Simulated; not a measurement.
**Molecular dynamics, with input and output: C2H6FSi**

C2H6FSi, multiplicity 2, SMILES C[Si](C)F, computed with UKS BLYP/def2-SVP.

The geometry comes from this level: PBE0-D4/def2-TZVP.

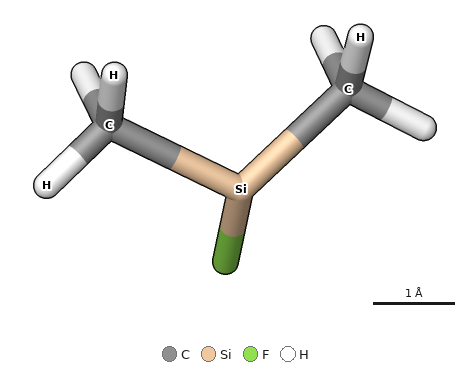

**Figure 1.** The structure as given in the input (stick view, seen at a tilt). Bond lengths as drawn: C–H 1.09 to 1.10 Å, C–Si 1.87 Å and F–Si 1.61 Å.

### Results in brief

- outcome: finished
- mean temperature over the second half: 252 K
- trajectory: 20 steps, 10 fs
- ensemble: nvt_langevin
- temperature in the input: 300 K
- time step: 0.5 fs
- potential energy (last step): −12758.8927 eV
- ⟨S²⟩ (last step): 0.751
- SCF solution under orbital rotations (last step): stable
- largest force (length of the vector) (last step): 2.384 eV/Å
- dipole moment (last step): 1.78 D
- hardware: 4 threads of Arm Neoverse V2, 23 GiB of memory available, shared host
- wall time: 23 s (CPU time 83 s)
- peak memory: 0.15 GiB

So short a trajectory is not equilibrated. The logged temperature at the start can lie below the typed one, since it is counted over all degrees of freedom.

### Input
```yaml
crystal:
  periodic: [false, false, false]
  atoms:
    - {symbol: C, position_ang: [-0.734500, 1.210047, -0.651410]}
    - {symbol: Si, position_ang: [0.086836, -0.464382, -0.754683]}
    - {symbol: C, position_ang: [0.992897, -0.908533, 0.817190]}
    - {symbol: F, position_ang: [-1.079285, -1.560671, -0.964502]}
    - {symbol: H, position_ang: [-1.285398, 1.438327, -1.565582]}
    - {symbol: H, position_ang: [-1.437082, 1.230466, 0.188762]}
    - {symbol: H, position_ang: [0.012161, 1.992598, -0.496419]}
    - {symbol: H, position_ang: [1.793803, -0.191281, 1.012095]}
    - {symbol: H, position_ang: [0.299988, -0.892843, 1.665460]}
    - {symbol: H, position_ang: [1.433679, -1.904929, 0.751988]}
basis:
  gaussian: {orbitals: def2-SVP}
magnetization: {spin_polarized: true, initial_magnetization: 1}
hamiltonian: {xc: {name: BLYP}}
md: {timestep: 0.5 fs, n_steps: 20, ensemble: nvt_langevin, temperature: 300, initial_velocities: maxwell_boltzmann, friction: 0.01, seed: 440}
```

Run as:
```bash
dft run in.yaml --threads 4 --pin off --events-out ev --progress --plain --max-ram 10444MiB
```

### What the program printed
```
Functional definition: BLYP
  name "BLYP"
  cite "Becke, Phys. Rev. A 38, 3098 (1988) doi:10.1103/PhysRevA.38.3098"
  cite "Lee, Yang & Parr, Phys. Rev. B 37, 785 (1988) doi:10.1103/PhysRevB.37.785"
  parameter beta = 0.0042
  parameter a = 0.04918
  parameter b = 0.132
  parameter c = 0.2533
  parameter d = 0.349
  exchange = b88_x(beta = beta)
  correlation = lyp_c(a = a, b = b, c = c, d = d)
1008 factors; their error is unknown
mean field evaluation 1: about -12744.0264 eV, gradient 5.7e1 eV
mean field evaluation 2: about -12723.0886 eV, gradient 8.1e1 eV
mean field evaluation 4: about -12758.8629 eV, gradient 6.5e0 eV
mean field evaluation 8: about -12759.0133 eV, gradient 3.0e-2 eV
mean field evaluation 16: about -12758.9528 eV, gradient 5.9e-5 eV
mean field -12758.95281661 eV, -468.8828676816 hartree, gradient 5.9e-5 eV, S^2 0.750893; 0 other end points of the search recorded, 0 dependent functions left out
the calculation of the forces begins
reference -12758.95311435 eV, -468.8828786233 hartree; 21, 20 occupied and 69, 70 virtual orbitals, 1008 factors
md step     0: t =     0.00 fs  T =   270.0 K  F+E_penalty+E_count = -12758.95281661 eV  E_kin = 0.349002 eV  (28 SCF iters)
these checks for a lower state are left out or cut short: starts, cluster_reference, orbital_swaps, neighbouring_geometries, increment
1008 factors; their error is unknown
mean field -12758.95056973 eV, -468.8827851101 hartree, gradient 2.2e-5 eV, S^2 0.750896; 0 other end points of the search recorded, 0 dependent functions left out
[... from here on the field's lines of each further geometry are left out, up to the last ...]
md step     1: t =     0.50 fs  T =   267.2 K  F+E_penalty+E_count = -12758.95056973 eV  E_kin = 0.345370 eV  (30 SCF iters)
md step     2: t =     1.00 fs  T =   263.9 K  F+E_penalty+E_count = -12758.92693656 eV  E_kin = 0.341168 eV  (30 SCF iters)
md step     3: t =     1.50 fs  T =   243.3 K  F+E_penalty+E_count = -12758.89091646 eV  E_kin = 0.314535 eV  (30 SCF iters)
md step     4: t =     2.00 fs  T =   235.6 K  F+E_penalty+E_count = -12758.85299034 eV  E_kin = 0.304535 eV  (30 SCF iters)
md step     5: t =     2.50 fs  T =   214.8 K  F+E_penalty+E_count = -12758.82213433 eV  E_kin = 0.277715 eV  (31 SCF iters)
md step     6: t =     3.00 fs  T =   204.3 K  F+E_penalty+E_count = -12758.80322956 eV  E_kin = 0.264083 eV  (32 SCF iters)
md step     7: t =     3.50 fs  T =   189.7 K  F+E_penalty+E_count = -12758.79951679 eV  E_kin = 0.245241 eV  (31 SCF iters)
md step     8: t =     4.00 fs  T =   206.1 K  F+E_penalty+E_count = -12758.81097770 eV  E_kin = 0.266448 eV  (32 SCF iters)
md step     9: t =     4.50 fs  T =   234.5 K  F+E_penalty+E_count = -12758.83198157 eV  E_kin = 0.303110 eV  (30 SCF iters)
md step    10: t =     5.00 fs  T =   237.1 K  F+E_penalty+E_count = -12758.85526378 eV  E_kin = 0.306422 eV  (30 SCF iters)
md step    11: t =     5.50 fs  T =   242.3 K  F+E_penalty+E_count = -12758.87583617 eV  E_kin = 0.313168 eV  (30 SCF iters)
md step    12: t =     6.00 fs  T =   256.4 K  F+E_penalty+E_count = -12758.89189620 eV  E_kin = 0.331462 eV  (30 SCF iters)
md step    13: t =     6.50 fs  T =   269.0 K  F+E_penalty+E_count = -12758.90250144 eV  E_kin = 0.347656 eV  (30 SCF iters)
md step    14: t =     7.00 fs  T =   267.7 K  F+E_penalty+E_count = -12758.90449032 eV  E_kin = 0.346078 eV  (30 SCF iters)
md step    15: t =     7.50 fs  T =   249.5 K  F+E_penalty+E_count = -12758.89576300 eV  E_kin = 0.322500 eV  (30 SCF iters)
md step    16: t =     8.00 fs  T =   242.0 K  F+E_penalty+E_count = -12758.88263178 eV  E_kin = 0.312803 eV  (30 SCF iters)
md step    17: t =     8.50 fs  T =   244.6 K  F+E_penalty+E_count = -12758.87205053 eV  E_kin = 0.316135 eV  (30 SCF iters)
md step    18: t =     9.00 fs  T =   254.8 K  F+E_penalty+E_count = -12758.86885360 eV  E_kin = 0.329303 eV  (30 SCF iters)
md step    19: t =     9.50 fs  T =   251.5 K  F+E_penalty+E_count = -12758.87552549 eV  E_kin = 0.325143 eV  (30 SCF iters)
the calculation of the forces begins
reference -12758.89270957 eV, -468.8806587887 hartree; 21, 20 occupied and 69, 70 virtual orbitals, 1008 factors
1008 factors; their error is unknown
mean field evaluation 192: about -12758.8924 eV, gradient 1.4e-3 eV
mean field -12758.89241192 eV, -468.8806478503 hartree, gradient 2.1e-5 eV, S^2 0.750901; 1 other end points of the search recorded, 0 dependent functions left out
the calculation of the forces begins
reference -12758.89270957 eV, -468.8806587887 hartree; 21, 20 occupied and 69, 70 virtual orbitals, 1008 factors
md step    20: t =    10.00 fs  T =   258.0 K  F+E_penalty+E_count = -12758.89241192 eV  E_kin = 0.333449 eV  (30 SCF iters)
```

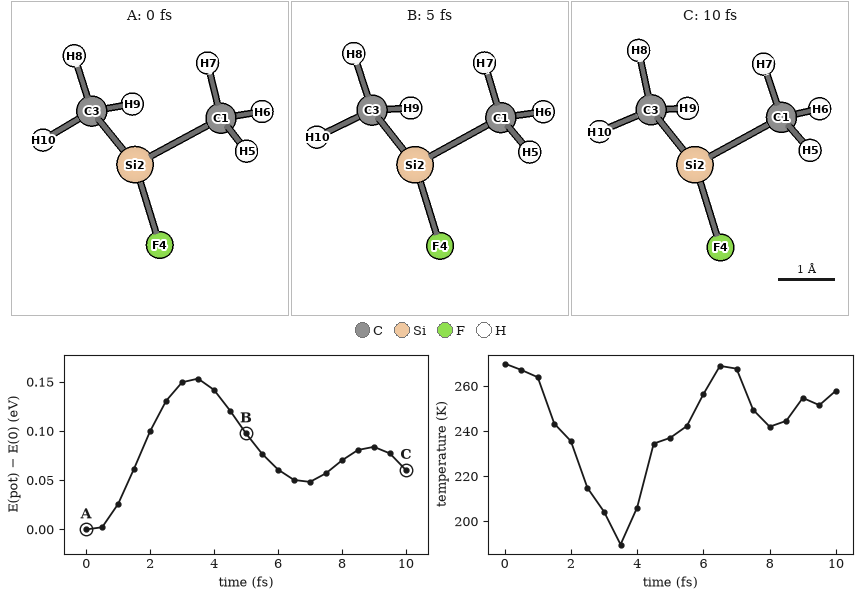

**Figure 2.** Frames of the molecular dynamics (ball-and-stick, seen at an oblique angle) above the curves, on which the letters mark them. The trajectory kept here has 21 frames over 10 fs. The temperature starts at 270 K, ranges from 190 to 270 K and averages 252 K over the second half. The potential energy ends 0.060 eV above its first value. After an unweighted best fit of the last frame on the first, the root-mean-square displacement is 0.09 Å, and H9 has moved furthest (0.15 Å).

```
Total energy: -12758.89270957 eV, -468.8806587887 hartree
Atom 0 at    -0.702276     1.250799    -0.586665 Å, force     0.873007    -0.302647    -0.797450 eV/Å
Atom 1 at     0.088679    -0.464345    -0.742994 Å, force     0.256860     0.267155    -0.533271 eV/Å
Atom 2 at     1.016772    -0.964812     0.816191 Å, force    -0.198747     2.118149     0.440341 eV/Å
Atom 3 at    -1.123742    -1.543819    -1.025844 Å, force    -0.248775    -0.293081     0.057519 eV/Å
Atom 4 at    -1.307118     1.530399    -1.456978 Å, force    -0.165290     0.012546    -0.354022 eV/Å
Atom 5 at    -1.341110     1.241712     0.274934 Å, force    -0.711016     0.218498     1.152924 eV/Å
Atom 6 at     0.116272     1.984602    -0.487307 Å, force    -0.017760     0.230201     0.196443 eV/Å
Atom 7 at     1.784357    -0.192916     1.115402 Å, force    -0.523598    -0.177723    -0.185501 eV/Å
Atom 8 at     0.333377    -1.116908     1.659595 Å, force    -0.355172     0.009829     0.417783 eV/Å
Atom 9 at     1.565965    -1.847028     0.692164 Å, force     1.090491    -2.082927    -0.394766 eV/Å
Dipole moment:     0.183833     0.240686     0.212259 e Å
```

### Trajectory as extended XYZ (Å, eV, eV/Å), 10 of the 21 frames kept, from step=0 to step=20
```
10
Properties=species:S:1:pos:R:3:forces:R:3 step=0 time_fs=0.0 energy=-12758.95282 temperature=270.0
C    -0.7345    1.2100   -0.6514    0.0646  -0.0290   0.0103
Si    0.0868   -0.4644   -0.7547    1.0308   0.5840  -0.3698
C     0.9929   -0.9085    0.8172   -0.0029   0.0533  -0.0472
F    -1.0793   -1.5607   -0.9645   -1.0875  -1.0322  -0.2103
H    -1.2854    1.4383   -1.5656   -0.2943   0.1417  -0.4534
H    -1.4371    1.2305    0.1888   -0.3737   0.0331   0.4224
H     0.0122    1.9926   -0.4964    0.3534   0.4197   0.0741
H     1.7938   -0.1913    1.0121    0.4160   0.3436   0.1248
H     0.3000   -0.8928    1.6655   -0.3390  -0.0064   0.4519
H     1.4337   -1.9049    0.7520    0.2325  -0.5078  -0.0028
10
Properties=species:S:1:pos:R:3:forces:R:3 step=2 time_fs=1.0 energy=-12758.92694 temperature=263.9
C    -0.7291    1.2142   -0.6472   -0.7069  -0.3580   0.6405
Si    0.0858   -0.4652   -0.7526    1.0194   0.6067  -0.4614
C     0.9929   -0.9081    0.8153    0.1934  -1.5325  -0.1578
F    -1.0822   -1.5576   -0.9701   -1.0836  -1.0301  -0.1936
H    -1.2872    1.4485   -1.5534   -0.3284   0.1240  -0.5117
H    -1.4529    1.2251    0.2145    0.2670   0.0886  -0.2520
H     0.0206    1.9825   -0.5055    0.5457   0.6829   0.2047
H     1.7892   -0.2093    1.0147    0.7392   0.7255   0.2563
H     0.2946   -0.9220    1.6594   -0.3032   0.0362   0.4697
H     1.4641   -1.9386    0.7521   -0.3427   0.6566   0.0053
10
Properties=species:S:1:pos:R:3:forces:R:3 step=4 time_fs=2.0 energy=-12758.85299 temperature=235.6
C    -0.7239    1.2189   -0.6421   -1.3164  -0.5126   0.8960
Si    0.0847   -0.4660   -0.7508    0.9991   0.6371  -0.5330
C     0.9932   -0.9083    0.8139    0.3317  -2.5078  -0.1465
F    -1.0858   -1.5545   -0.9764   -1.0648  -1.0147  -0.1729
H    -1.2951    1.4596   -1.5459   -0.2130   0.0597  -0.3464
H    -1.4654    1.2205    0.2384    0.7396   0.1520  -0.7295
H     0.0324    1.9775   -0.5122    0.5972   0.7963   0.2856
H     1.7915   -0.2245    1.0190    0.8817   0.9524   0.3420
H     0.2905   -0.9504    1.6575   -0.2052   0.0752   0.4095
H     1.4947   -1.9633    0.7507   -0.7500   1.3625  -0.0049
10
Properties=species:S:1:pos:R:3:forces:R:3 step=7 time_fs=3.5 energy=-12758.79952 temperature=189.7
C    -0.7166    1.2254   -0.6322   -1.6114  -0.2366   0.6733
Si    0.0832   -0.4663   -0.7497    0.9624   0.6484  -0.5867
C     0.9955   -0.9116    0.8112    0.4545  -2.8764   0.2415
F    -1.0921   -1.5504   -0.9863   -0.9992  -0.9522  -0.1368
H    -1.3120    1.4751   -1.5426    0.1515  -0.0832   0.1621
H    -1.4690    1.2147    0.2613    1.0393   0.2401  -0.9923
H     0.0584    1.9843   -0.5156    0.2479   0.5186   0.2877
H     1.8032   -0.2335    1.0309    0.6199   0.8603   0.3383
H     0.2813   -0.9954    1.6637    0.1535   0.1670   0.0404
H     1.5288   -1.9769    0.7427   -1.0185   1.7139  -0.0276
10
Properties=species:S:1:pos:R:3:forces:R:3 step=9 time_fs=4.5 energy=-12758.83198 temperature=234.5
C    -0.7139    1.2287   -0.6246   -1.3060   0.1618   0.2772
Si    0.0830   -0.4663   -0.7493    0.9013   0.6273  -0.6039
C     0.9977   -0.9171    0.8096    0.7540  -2.4306   0.6144
F    -1.0974   -1.5480   -0.9923   -0.9161  -0.8778  -0.1080
H    -1.3243    1.4861   -1.5386    0.3770  -0.1737   0.4367
H    -1.4584    1.2135    0.2633    0.9343   0.2748  -0.8132
H     0.0777    1.9961   -0.5157   -0.1640   0.1347   0.2471
H     1.8174   -0.2285    1.0457    0.0843   0.4740   0.1980
H     0.2801   -1.0235    1.6702    0.3304   0.2346  -0.1802
H     1.5421   -1.9692    0.7397   -0.9952   1.5749  -0.0681
10
Properties=species:S:1:pos:R:3:forces:R:3 step=11 time_fs=5.5 energy=-12758.87584 temperature=242.3
C    -0.7124    1.2318   -0.6165   -0.6021   0.5776  -0.1373
Si    0.0833   -0.4658   -0.7489    0.8323   0.5917  -0.6062
C     0.9998   -0.9253    0.8085    0.9692  -1.6866   0.9395
F    -1.1022   -1.5461   -0.9986   -0.8239  -0.7941  -0.0812
H    -1.3313    1.4950   -1.5284    0.4716  -0.2027   0.5062
H    -1.4397    1.2139    0.2581    0.6266   0.2960  -0.3966
H     0.1005    2.0099   -0.5127   -0.6432  -0.3141   0.1912
H     1.8287   -0.2202    1.0627   -0.4249   0.0856   0.0288
H     0.2820   -1.0470    1.6761    0.4284   0.2729  -0.3326
H     1.5503   -1.9505    0.7360   -0.8338   1.1738  -0.1119
10
Properties=species:S:1:pos:R:3:forces:R:3 step=13 time_fs=6.5 energy=-12758.90250 temperature=269.0
C    -0.7119    1.2345   -0.6086    0.2547   0.8537  -0.6072
Si    0.0841   -0.4650   -0.7478    0.7513   0.5399  -0.6055
C     1.0029   -0.9344    0.8084    0.9230  -0.7091   1.1316
F    -1.1063   -1.5446   -1.0049   -0.7204  -0.7038  -0.0533
H    -1.3332    1.5038   -1.5134    0.4521  -0.1951   0.4243
H    -1.4148    1.2158    0.2503    0.1432   0.2988   0.2174
H     0.1194    2.0200   -0.5077   -0.9842  -0.6350   0.1479
H     1.8334   -0.2122    1.0804   -0.7558  -0.1806  -0.1148
H     0.2886   -1.0670    1.6787    0.4154   0.2785  -0.3678
H     1.5532   -1.9216    0.7310   -0.4792   0.4527  -0.1727
10
Properties=species:S:1:pos:R:3:forces:R:3 step=16 time_fs=8.0 energy=-12758.88263 temperature=242.0
C    -0.7092    1.2398   -0.5986    1.2023   0.7877  -1.2365
Si    0.0857   -0.4642   -0.7456    0.5744   0.4248  -0.5752
C     1.0087   -0.9485    0.8109    0.3052   1.1208   1.1387
F    -1.1134   -1.5435   -1.0148   -0.5258  -0.5344  -0.0053
H    -1.3285    1.5148   -1.4900    0.2997  -0.1395   0.1786
H    -1.3762    1.2242    0.2447   -0.5965   0.2723   1.1357
H     0.1316    2.0180   -0.4995   -1.0072  -0.6548   0.1217
H     1.8260   -0.2033    1.1011   -0.9028  -0.3353  -0.2303
H     0.3071   -1.0925    1.6782    0.2131   0.2294  -0.2111
H     1.5516   -1.8714    0.7194    0.4376  -1.1709  -0.3162
10
Properties=species:S:1:pos:R:3:forces:R:3 step=18 time_fs=9.0 energy=-12758.86885 temperature=254.8
C    -0.7064    1.2451   -0.5924    1.3412   0.3840  -1.1926
Si    0.0870   -0.4644   -0.7444    0.4286   0.3560  -0.5454
C     1.0131   -0.9576    0.8132   -0.1458   2.0297   0.9021
F    -1.1187   -1.5433   -1.0205   -0.3945  -0.4210   0.0248
H    -1.3173    1.5223   -1.4736    0.0723  -0.0635  -0.0912
H    -1.3563    1.2332    0.2546   -0.7925   0.2490   1.3399
H     0.1290    2.0048   -0.4940   -0.6831  -0.3583   0.1430
H     1.8081   -0.1978    1.1099   -0.7696  -0.2985  -0.2340
H     0.3210   -1.1052    1.6708   -0.0394   0.1369   0.0532
H     1.5545   -1.8505    0.7075    0.9828  -2.0143  -0.3999
10
Properties=species:S:1:pos:R:3:forces:R:3 step=20 time_fs=10.0 energy=-12758.89241 temperature=258.0
C    -0.7023    1.2508   -0.5867    0.8730  -0.3026  -0.7974
Si    0.0887   -0.4643   -0.7430    0.2569   0.2672  -0.5333
C     1.0168   -0.9648    0.8162   -0.1987   2.1181   0.4403
F    -1.1237   -1.5438   -1.0258   -0.2488  -0.2931   0.0575
H    -1.3071    1.5304   -1.4570   -0.1653   0.0125  -0.3540
H    -1.3411    1.2417    0.2749   -0.7110   0.2185   1.1529
H     0.1163    1.9846   -0.4873   -0.0178   0.2302   0.1964
H     1.7844   -0.1929    1.1154   -0.5236  -0.1777  -0.1855
H     0.3334   -1.1169    1.6596   -0.3552   0.0098   0.4178
H     1.5660   -1.8470    0.6922    1.0905  -2.0829  -0.3948
```
